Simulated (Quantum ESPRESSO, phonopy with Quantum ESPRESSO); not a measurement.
# Grüneisen parameters and expansion of CaS (Fm-3m), part 6 of 8

Which modes of CaS drive its thermal expansion?

Measurements to reproduce:
- heat capacity C_P per formula unit 47.4 J/mol/K near room temperature (given in “High-Throughput Prediction of Finite-Temperature Properties using the Quasi-Harmonic Approximation”, 2016, arXiv:1603.06924)

Quantum ESPRESSO 7.5; DFT LDA, scalar-relativistic, plane waves, PseudoDojo norm-conserving pseudopotentials.

So far, highest frequency (cm⁻¹): step 8 (lattice dynamics at this volume, V/V0 1) 353.

The database entry behind the starting cell differs from later determinations by our own check (0.1 to 0.3 % short, probably kX units), so it need not match the best structure at ambient conditions.

### Step 9. Ground state at this cell, V/V0 1.015

A tight ground state at this cell gives the energy of this member; its pressure is the stress at this cutoff, which can carry an offset from the finite basis.

This step: DFT LDA, scalar-relativistic, plane waves, PseudoDojo norm-conserving pseudopotentials (Quantum ESPRESSO 7.5).

System of this step: CaS. It takes space group Fm-3m (No. 225, cubic). The conventional cell has a = 5.590 Å, b = 5.590 Å, c = 5.590 Å, α = 90.00°, β = 90.00°, γ = 90.00°. Nearest to Ca lie 6 S at 2.79 Å. Nearest to S lie 6 Ca at 2.79 Å. Farther neighbours and most contacts between anions are not listed.

The input, scf.in:

```
&control
   calculation = 'scf'
   prefix = 'x'
   outdir = './tmp'
   pseudo_dir = './pseudo'
   tprnfor = .true.
   tstress = .true.
/
&system
   ibrav = 0
   nat = 2
   ntyp = 2
   ecutwfc = 72.0
   occupations = 'fixed'
   nbnd = 10
/
&electrons
   conv_thr = 1.0d-12
   mixing_beta = 0.7
   electron_maxstep = 100
/
ATOMIC_SPECIES
 Ca     40.0780  Ca.upf
 S      32.0600  S.upf
CELL_PARAMETERS angstrom
     0.000000000    2.794946846    2.794946846
     2.794946846    0.000000000    2.794946846
     2.794946846    2.794946846    0.000000000
ATOMIC_POSITIONS crystal
 Ca     0.000000000   0.000000000   0.000000000
 S      0.500000000   0.500000000   0.500000000
K_POINTS automatic
 8 8 8 0 0 0
```

On the command line:

```sh
> OMP_NUM_THREADS=1 mpirun -n 8 pw.x -nk 8 -in scf.in > scf.out
```

The log of the run:

```text
[banner, memory and clock lines left out]
Program PWSCF v.7.5

     Message from routine setup:
     using ibrav=0 with symmetry is DISCOURAGED, use correct ibrav instead

     G-vector sticks info

     bravais-lattice index     =            0
     lattice parameter (alat)  =       7.4694  a.u.
     unit-cell volume          =     294.6777 (a.u.)^3
     number of atoms/cell      =            2
     number of atomic types    =            2
     number of electrons       =        16.00
[...]
atom    2 type  2   force =    -0.00000000    0.00000000    0.00000000

     Total force =     0.000000     Total SCF correction =     0.000000

     Computing stress (Cartesian axis) and pressure

          total   stress  (Ry/bohr**3)                   (kbar)     P=       -9.79
  -0.00006658  -0.00000000  -0.00000000           -9.79       -0.00       -0.00
  -0.00000000  -0.00006658   0.00000000           -0.00       -9.79        0.00
  -0.00000000  -0.00000000  -0.00006658           -0.00       -0.00       -9.79

     XML data file, charge density, pseudopotentials, collected wavefunctions
[key lines of the parts left out:]
!    total energy              =     -99.79986937 Ry
convergence has been achieved in  13 iterations
```

The job ended after 5.6 s (8 MPI ranks of Arm Neoverse V1, shared host; 44 s of CPU time).

At this level the gap is 2.01 eV on the k-mesh of the self-consistent run, which can miss the band edges.

### Step 10. Born charges and dielectric tensor

In a polar crystal the Born charges and ε∞ give the long-range dipole term that a finite supercell misses. They are those of this k-mesh and were not tested on a denser one; where the gap is small they converge slowly, and the LO modes with them.

The input, ph.in:

```
phonons
&inputph
   prefix = 'x'
   outdir = './tmp'
   fildyn = 'x.dyn'
   tr2_ph = 1.0d-18
   epsil = .true.
/
0.000000000 0.000000000 0.000000000
```

scf.in is that of step 9.

On the command line:

```sh
> OMP_NUM_THREADS=1 mpirun -n 8 ph.x -nk 8 -in ph.in > ph.out
```

The log of the run:

```text
[banner, memory and clock lines left out]
Program PHONON v.7.5

     ./tmp/x.save/

     IMPORTANT: XC functional enforced from input :
     Exchange-correlation= PW
                           (   1   4   0   0   0   0   0)
     Any further DFT definition will be discarded
     Please, verify this is what you really want

     G-vector sticks info

     Reading collected, re-writing distributed wavefunctions in ./tmp/

     Number and degeneracy of irreps per q-point
       N         xq(1)         xq(2)         xq(3)   N irreps
[...]
freq (    1) =       0.033795 [THz] =       1.127269 [cm-1]
     freq (    2) =       0.033795 [THz] =       1.127269 [cm-1]
     freq (    3) =       0.033795 [THz] =       1.127269 [cm-1]
     freq (    4) =       7.045172 [THz] =     235.001645 [cm-1]
     freq (    5) =       7.045172 [THz] =     235.001645 [cm-1]
     freq (    6) =       7.045172 [THz] =     235.001645 [cm-1]
 **************************************************************************

     Mode symmetry, O_h (m-3m)  point group:

     freq (   1-   3) =          1.1  [cm-1]   --> T_1u G_15  G_4- I
     freq (   4-   6) =        235.0  [cm-1]   --> T_1u G_15  G_4- I
```

Wall time 80 s (8 MPI ranks).

ε∞:

```
5.38 0.00 0.00
0.00 5.38 0.00
0.00 0.00 5.38
```

The Born charges sum to zero within 0.0036 e; the rest is removed before use. Acoustic frequencies in this log differ from zero by the error of the sum rule, which ph.x does not impose.

### Step 11. A displaced supercell

One atom (for the harmonic constants) or a pair of atoms (for the cubic ones) is moved by a few hundredths of an ångström; the forces on all atoms give a column of force constants. The threshold is tight because the forces are small.

System of this step: CaS. The structure is orthorhombic, space group Imm2 (No. 44). Conventional cell: a = 7.905 Å, b = 11.180 Å, c = 7.905 Å, α = 90.00°, β = 90.00°, γ = 90.00°. Nearest to Ca lie 6 S at 2.78 to 2.81 Å. Ca has 6 S at 2.79 Å nearest. Nearest to Ca lie 6 S at 2.79 Å. Nearest to S lie 6 Ca at 2.79 Å. Farther neighbours and most contacts between anions are not listed.

The input, disp-00001.in:

```
&control
   calculation = 'scf'
   prefix = 'x'
   outdir = './tmp'
   pseudo_dir = './pseudo'
   tprnfor = .true.
   disk_io = 'none'
/
&system
   ibrav = 0
   nat = 16
   ntyp = 2
   ecutwfc = 72.0
   occupations = 'fixed'
   nbnd = 66
/
&electrons
   conv_thr = 1.0d-11
   mixing_beta = 0.7
   electron_maxstep = 100
/
ATOMIC_SPECIES
 Ca     40.0780  Ca.upf
 S      32.0600  S.upf
CELL_PARAMETERS angstrom
     0.000000000    5.589893692    5.589893692
     5.589893692    0.000000000    5.589893692
     5.589893692    5.589893692    0.000000000
ATOMIC_POSITIONS crystal
 Ca     0.002529947   0.000000000   0.000000000
 Ca     0.500000000   0.000000000   0.000000000
 Ca     0.000000000   0.500000000   0.000000000
 Ca     0.500000000   0.500000000   0.000000000
 Ca     0.000000000   0.000000000   0.500000000
 Ca     0.500000000   0.000000000   0.500000000
 Ca     0.000000000   0.500000000   0.500000000
 Ca     0.500000000   0.500000000   0.500000000
 S      0.250000000   0.250000000   0.250000000
 S      0.750000000   0.250000000   0.250000000
 S      0.250000000   0.750000000   0.250000000
 S      0.750000000   0.750000000   0.250000000
 S      0.250000000   0.250000000   0.750000000
 S      0.750000000   0.250000000   0.750000000
 S      0.250000000   0.750000000   0.750000000
 S      0.750000000   0.750000000   0.750000000
K_POINTS automatic
 3 3 3 0 0 0
```

On the command line:

```sh
> OMP_NUM_THREADS=1 mpirun -n 4 pw.x -nk 4 -in disp-00001.in > disp-00001.out
```

The log of the run:

```text
[banner, memory and clock lines left out]
Program PWSCF v.7.5

     Message from routine setup:
     using ibrav=0 with symmetry is DISCOURAGED, use correct ibrav instead

     G-vector sticks info

     bravais-lattice index     =            0
     lattice parameter (alat)  =      14.9389  a.u.
     unit-cell volume          =    2357.4215 (a.u.)^3
     number of atoms/cell      =           16
     number of atomic types    =            2
     number of electrons       =       128.00
[...]
atom    1 type  1   force =     0.00000000   -0.00315849   -0.00315849
     atom    2 type  1   force =     0.00000000    0.00086737    0.00086737
     atom    3 type  1   force =     0.00067951   -0.00003101    0.00018755
[...]
atom   15 type  2   force =     0.00000535    0.00011530    0.00011530
     atom   16 type  2   force =     0.00000055   -0.00000548   -0.00000548

     Total force =     0.005184     Total SCF correction =     0.000003
     Message from routine punch:
     Nothing written, as per user request (disk_io='none')
[key lines of the parts left out:]
!    total energy              =    -798.39841022 Ry
convergence has been achieved in  14 iterations
```

Wall time 3.9 min (4 MPI ranks); 15 min of CPU time.

### Step 12. Lattice dynamics at this volume, V/V0 1.015

This step: DFT LDA, scalar-relativistic, plane waves, PseudoDojo norm-conserving pseudopotentials (phonopy with Quantum ESPRESSO 4.10.0 / 7.5).

Run time: 3.9 min. Hardware: 8 threads.

Phonopy, LO-TO term from ph.x's tensors. The phonon branches at the labelled points (cm⁻¹):

```csv
point,branch 1,branch 2,branch 3,branch 4,branch 5,branch 6
Γ,0,0,0,235,235,347
X,122,122,184,242,242,258
U,136,174,186,228,245,258
jump to K,136,174,186,228,245,258
Γ,0,0,0,235,235,347
L,168,168,204,204,267,280
W,161,161,192,212,254,254
X,122,122,184,242,242,258
```

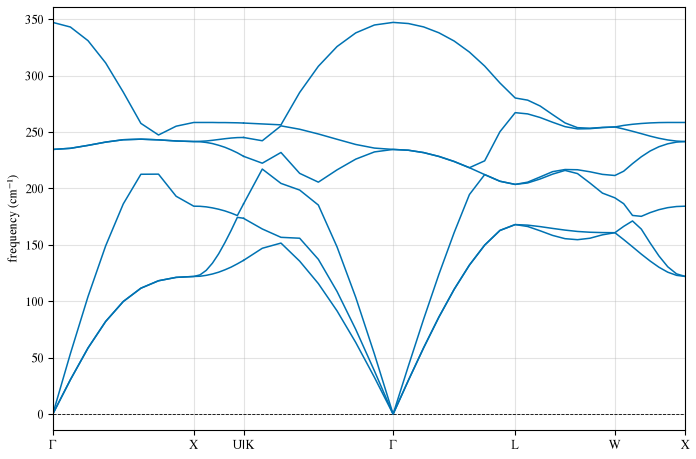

Phonon branches along the path.

No mode is imaginary beyond numerical noise along the path. The highest zone-centre mode (no LO–TO term) moved by -3.1 % for a volume change of +1.5 %.

The time given is that of the 2 pw.x runs on displaced cells behind this step.

### Step 13. Ground state at this cell, V/V0 0.985

A tight ground state at this cell gives the energy of this member; its pressure is the stress at this cutoff, which can carry an offset from the finite basis.

This step: DFT LDA, scalar-relativistic, plane waves, PseudoDojo norm-conserving pseudopotentials (Quantum ESPRESSO 7.5).

System of this step: CaS. It takes space group Fm-3m (No. 225, cubic). Conventional cell: a = 5.534 Å, b = 5.534 Å, c = 5.534 Å, α = 90.00°, β = 90.00°, γ = 90.00°. Nearest to Ca lie 6 S at 2.77 Å. Nearest to S lie 6 Ca at 2.77 Å. Farther neighbours and most contacts between anions are not listed.

Changes to scf.in since step 10:

```diff
@@ -25,5 +25,5 @@
 CELL_PARAMETERS angstrom
-     0.000000000    2.794946846    2.794946846
-     2.794946846    0.000000000    2.794946846
-     2.794946846    2.794946846    0.000000000
+     0.000000000    2.767134585    2.767134585
+     2.767134585    0.000000000    2.767134585
+     2.767134585    2.767134585    0.000000000
 ATOMIC_POSITIONS crystal
```

On the command line:

```sh
> OMP_NUM_THREADS=1 mpirun -n 8 pw.x -nk 8 -in scf.in > scf.out
```

The log of the run:

```text
[banner, memory and clock lines left out]
Program PWSCF v.7.5

     Message from routine setup:
     using ibrav=0 with symmetry is DISCOURAGED, use correct ibrav instead

     G-vector sticks info

     bravais-lattice index     =            0
     lattice parameter (alat)  =       7.3951  a.u.
     unit-cell volume          =     285.9680 (a.u.)^3
     number of atoms/cell      =            2
     number of atomic types    =            2
     number of electrons       =        16.00
[...]
atom    2 type  2   force =    -0.00000000    0.00000000    0.00000000

     Total force =     0.000000     Total SCF correction =     0.000000

     Computing stress (Cartesian axis) and pressure

          total   stress  (Ry/bohr**3)                   (kbar)     P=       10.51
   0.00007142  -0.00000000  -0.00000000           10.51       -0.00       -0.00
  -0.00000000   0.00007142  -0.00000000           -0.00       10.51       -0.00
  -0.00000000  -0.00000000   0.00007142           -0.00       -0.00       10.51

     XML data file, charge density, pseudopotentials, collected wavefunctions
[key lines of the parts left out:]
!    total energy              =     -99.79986180 Ry
convergence has been achieved in  11 iterations
```

Run time: 3.8 s. Hardware: 8 MPI ranks.

The run ends at a pressure of 1.05 GPa.

### Step 14. Zone-centre response

In a polar crystal the Born charges and ε∞ give the long-range dipole term that a finite supercell misses. They are those of this k-mesh and were not tested on a denser one; where the gap is small they converge slowly, and the LO modes with them.

ph.in is that of step 10.

scf.in is that of step 13.

On the command line:

```sh
> OMP_NUM_THREADS=1 mpirun -n 8 ph.x -nk 8 -in ph.in > ph.out
```

The log of the run:

```text
[banner, memory and clock lines left out]
Program PHONON v.7.5

     ./tmp/x.save/

     IMPORTANT: XC functional enforced from input :
     Exchange-correlation= PW
                           (   1   4   0   0   0   0   0)
     Any further DFT definition will be discarded
     Please, verify this is what you really want

     G-vector sticks info

     Reading collected, re-writing distributed wavefunctions in ./tmp/

     Number and degeneracy of irreps per q-point
       N         xq(1)         xq(2)         xq(3)   N irreps
[...]
freq (    1) =       0.025378 [THz] =       0.846502 [cm-1]
     freq (    2) =       0.025378 [THz] =       0.846502 [cm-1]
     freq (    3) =       0.025378 [THz] =       0.846502 [cm-1]
     freq (    4) =       7.502866 [THz] =     250.268660 [cm-1]
     freq (    5) =       7.502866 [THz] =     250.268660 [cm-1]
     freq (    6) =       7.502866 [THz] =     250.268660 [cm-1]
 **************************************************************************

     Mode symmetry, O_h (m-3m)  point group:

     freq (   1-   3) =          0.8  [cm-1]   --> T_1u G_15  G_4- I
     freq (   4-   6) =        250.3  [cm-1]   --> T_1u G_15  G_4- I
```

Run time: 52 s. Hardware: 8 MPI ranks.

The Born charges sum to zero within 0.0040 e; the rest is removed before use. Acoustic frequencies in this log differ from zero by the error of the sum rule, which ph.x does not impose.

### Step 15. A displaced supercell

One atom (for the harmonic constants) or a pair of atoms (for the cubic ones) is moved by a few hundredths of an ångström; the forces on all atoms give a column of force constants. The threshold is tight because the forces are small.

System of this step: CaS. Symmetry: Imm2, No. 44, orthorhombic system. Conventional cell: a = 7.827 Å, b = 11.069 Å, c = 7.827 Å, α = 90.00°, β = 90.00°, γ = 90.00°. Ca has 6 S at 2.75 to 2.78 Å nearest. Nearest to Ca lie 6 S at 2.77 Å. Ca has 6 S at 2.77 Å nearest. S has 6 Ca at 2.77 Å nearest. Farther neighbours and most contacts between anions are not listed.

Changes to disp-00001.in since step 11:

```diff
@@ -25,7 +25,7 @@
 CELL_PARAMETERS angstrom
-     0.000000000    5.589893692    5.589893692
-     5.589893692    0.000000000    5.589893692
-     5.589893692    5.589893692    0.000000000
+     0.000000000    5.534269169    5.534269169
+     5.534269169    0.000000000    5.534269169
+     5.534269169    5.534269169    0.000000000
 ATOMIC_POSITIONS crystal
- Ca     0.002529947   0.000000000   0.000000000
+ Ca     0.002555375   0.000000000   0.000000000
  Ca     0.500000000   0.000000000   0.000000000
```

On the command line:

```sh
> OMP_NUM_THREADS=1 mpirun -n 4 pw.x -nk 4 -in disp-00001.in > disp-00001.out
```

The log of the run:

```text
[banner, memory and clock lines left out]
Program PWSCF v.7.5

     Message from routine setup:
     using ibrav=0 with symmetry is DISCOURAGED, use correct ibrav instead

     G-vector sticks info

     bravais-lattice index     =            0
     lattice parameter (alat)  =      14.7902  a.u.
     unit-cell volume          =    2287.7440 (a.u.)^3
     number of atoms/cell      =           16
     number of atomic types    =            2
     number of electrons       =       128.00
[...]
atom    1 type  1   force =     0.00000000   -0.00349219   -0.00349219
     atom    2 type  1   force =     0.00000000    0.00090385    0.00090385
     atom    3 type  1   force =     0.00069899   -0.00003359    0.00020475
[...]
atom   15 type  2   force =     0.00000658    0.00010470    0.00010470
     atom   16 type  2   force =     0.00000064   -0.00000415   -0.00000415

     Total force =     0.005709     Total SCF correction =     0.000011
     Message from routine punch:
     Nothing written, as per user request (disk_io='none')
[key lines of the parts left out:]
!    total energy              =    -798.39827909 Ry
convergence has been achieved in  13 iterations
```

Elapsed: 2.5 min, on 4 MPI ranks; 10 min of CPU time.

### Step 16. Phonons, V/V0 0.985

This step: DFT LDA, scalar-relativistic, plane waves, PseudoDojo norm-conserving pseudopotentials (phonopy with Quantum ESPRESSO 4.10.0 / 7.5).

Run time: 2.7 min. Hardware: 8 threads.

Phonopy, LO-TO term from ph.x's tensors. Phonon branches along the path, in cm⁻¹:

```csv
point,branch 1,branch 2,branch 3,branch 4,branch 5,branch 6
Γ,0,0,0,250,250,358
X,122,122,186,258,258,276
U,141,174,190,244,260,275
jump to K,141,174,190,244,260,275
Γ,0,0,0,250,250,358
L,179,179,215,215,276,289
W,162,162,202,222,272,272
X,122,122,186,258,258,276
```

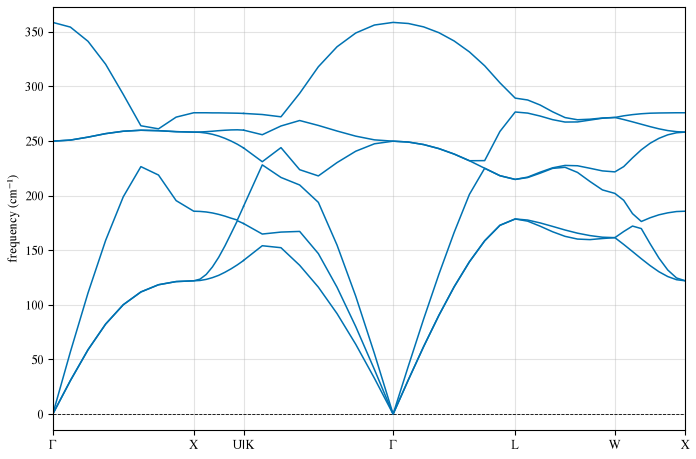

Phonon branches along the path.

No mode is imaginary beyond numerical noise along the path. The highest zone-centre mode (no LO–TO term) moved by +3.2 % for a volume change of -1.5 %.

The time given is that of the 2 pw.x runs on displaced cells behind this step.

### Step 17. Self-consistent run, V/V0 1.03

A tight ground state at this cell gives the energy of this member; its pressure is the stress at this cutoff, which can carry an offset from the finite basis.

This step: DFT LDA, scalar-relativistic, plane waves, PseudoDojo norm-conserving pseudopotentials (Quantum ESPRESSO 7.5).

System of this step: CaS. The structure is cubic, space group Fm-3m (No. 225). Conventional cell: a = 5.617 Å, b = 5.617 Å, c = 5.617 Å, α = 90.00°, β = 90.00°, γ = 90.00°. Nearest to Ca lie 6 S at 2.81 Å. Nearest to S lie 6 Ca at 2.81 Å. Farther neighbours and most contacts between anions are not listed.

Changes to scf.in since step 14:

```diff
@@ -25,5 +25,5 @@
 CELL_PARAMETERS angstrom
-     0.000000000    2.767134585    2.767134585
-     2.767134585    0.000000000    2.767134585
-     2.767134585    2.767134585    0.000000000
+     0.000000000    2.808647785    2.808647785
+     2.808647785    0.000000000    2.808647785
+     2.808647785    2.808647785    0.000000000
 ATOMIC_POSITIONS crystal
```

On the command line:

```sh
> OMP_NUM_THREADS=1 mpirun -n 8 pw.x -nk 8 -in scf.in > scf.out
```

The log of the run:

```text
[banner, memory and clock lines left out]
Program PWSCF v.7.5

     Message from routine setup:
     using ibrav=0 with symmetry is DISCOURAGED, use correct ibrav instead

     G-vector sticks info

     bravais-lattice index     =            0
     lattice parameter (alat)  =       7.5060  a.u.
     unit-cell volume          =     299.0325 (a.u.)^3
     number of atoms/cell      =            2
     number of atomic types    =            2
     number of electrons       =        16.00
[...]
atom    2 type  2   force =     0.00000000    0.00000000   -0.00000000

     Total force =     0.000000     Total SCF correction =     0.000000

     Computing stress (Cartesian axis) and pressure

          total   stress  (Ry/bohr**3)                   (kbar)     P=      -18.83
  -0.00012798  -0.00000000  -0.00000000          -18.83       -0.00       -0.00
  -0.00000000  -0.00012798  -0.00000000           -0.00      -18.83       -0.00
  -0.00000000  -0.00000000  -0.00012798           -0.00       -0.00      -18.83

     XML data file, charge density, pseudopotentials, collected wavefunctions
[key lines of the parts left out:]
!    total energy              =     -99.79944491 Ry
convergence has been achieved in  13 iterations
```

Wall time 6.3 s (8 MPI ranks).

The run ends at a pressure of -1.88 GPa.

### Step 18. Zone-centre response

In a polar crystal the Born charges and ε∞ give the long-range dipole term that a finite supercell misses. They are those of this k-mesh and were not tested on a denser one; where the gap is small they converge slowly, and the LO modes with them.

ph.in is that of step 14.

scf.in is that of step 17.

On the command line:

```sh
> OMP_NUM_THREADS=1 mpirun -n 8 ph.x -nk 8 -in ph.in > ph.out
```

The log of the run:

```text
[banner, memory and clock lines left out]
Program PHONON v.7.5

     ./tmp/x.save/

     IMPORTANT: XC functional enforced from input :
     Exchange-correlation= PW
                           (   1   4   0   0   0   0   0)
     Any further DFT definition will be discarded
     Please, verify this is what you really want

     G-vector sticks info

     Reading collected, re-writing distributed wavefunctions in ./tmp/

     Number and degeneracy of irreps per q-point
       N         xq(1)         xq(2)         xq(3)   N irreps
[...]
freq (    1) =       0.021548 [THz] =       0.718751 [cm-1]
     freq (    2) =       0.021548 [THz] =       0.718751 [cm-1]
     freq (    3) =       0.021548 [THz] =       0.718751 [cm-1]
     freq (    4) =       6.821626 [THz] =     227.544959 [cm-1]
     freq (    5) =       6.821626 [THz] =     227.544959 [cm-1]
     freq (    6) =       6.821626 [THz] =     227.544959 [cm-1]
 **************************************************************************

     Mode symmetry, O_h (m-3m)  point group:

     freq (   1-   3) =          0.7  [cm-1]   --> T_1u G_15  G_4- I
     freq (   4-   6) =        227.5  [cm-1]   --> T_1u G_15  G_4- I
```

Wall time 82 s (8 MPI ranks); 11 min of CPU time.

The Born charges sum to zero within 0.0034 e; the rest is removed before use. Acoustic frequencies in this log differ from zero by the error of the sum rule, which ph.x does not impose.

(Part 6 of 8 ends here.)

[Logs are printed without paths, hosts, clocks, repeated set-up lines and the standing remarks that a program may print on its own settings, such as how far it seeks lower states.]

[Hosts, paths, dates, database ids (printed as entryN), source tags and the programs' standing remarks are cut or masked in the printed files.]

[A step with changed settings may run another functional than the one named; its input shows which.]

[Of the runs on displaced cells, only some may be shown.]
